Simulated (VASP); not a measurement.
# Band structure of BN

BN, hexagonal, space group P6₃/mmc (No. 194); a = 2.498 Å and c = 6.636 Å. These bands were computed with PBEsol in VASP (18 × 18 × 6 k-points). Zero is the top of the valence band.

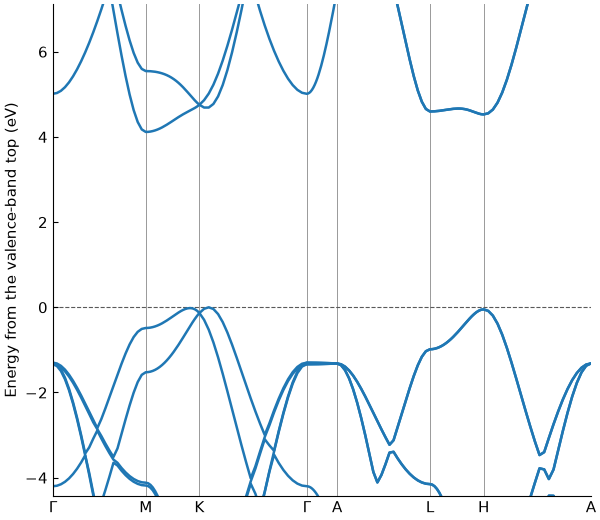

**Where on the path is the highest filled state?** Between K and Γ (about 9 % of the way from K).

**Where is the bottom of the conduction band?** At M.

**Is the gap on this path direct, and how large is it?** Indirect, 4.12 eV; the smallest vertical gap is 4.58 eV.

Gaps from PBEsol tend to fall short of measured ones, often by a third or more.

The run (VASP, SCF and bands, PBEsol, BN, 4 atoms, k-mesh 18×18×6, cutoff 520 eV) took 48 s on 4 MPI ranks of AMD EPYC 7R43 (Zen 3), shared host.
